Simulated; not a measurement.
# Electron bands of LiC

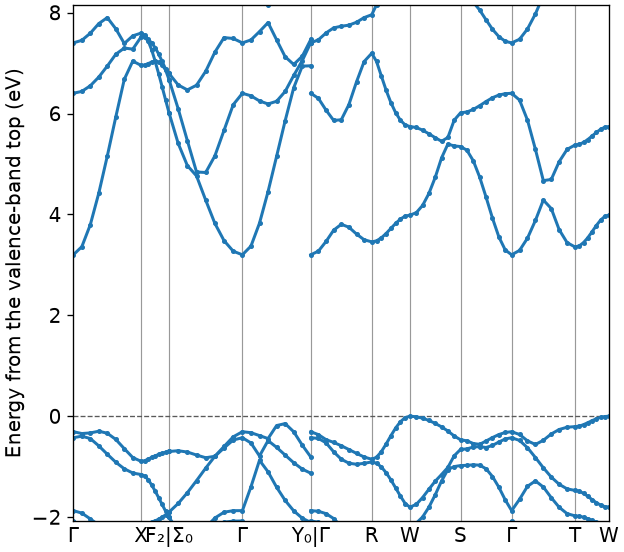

LiC, orthorhombic, space group Immm (No. 71), with a = 3.652 Å, b = 4.831 Å and c = 5.434 Å. The bands below were calculated with the LDA functional (a plane-wave cutoff of 420 eV and 8 × 8 × 8 k-points). Dots are the computed points. Zero is the top of the valence band.

Along this path the valence-band top lies at W and the conduction-band bottom at Γ. That makes an indirect gap of 3.20 eV. Vertical transitions start at 3.51 eV, at Γ. LDA as a rule gives too small a gap, so the measured one is probably larger.

Measured cost of the runs behind these results (LDA, LiC, 4 atoms, k-mesh 8×8×8, cutoff 420 eV), all on 2 threads of Arm Neoverse V2, shared host:

| run | dense mesh | wall time |
| --- | --- | --- |
| SCF | – | 1.6 s |
| SCF, dense-mesh levels and bands, from a saved state | 12×12×12 | 4.4 s |
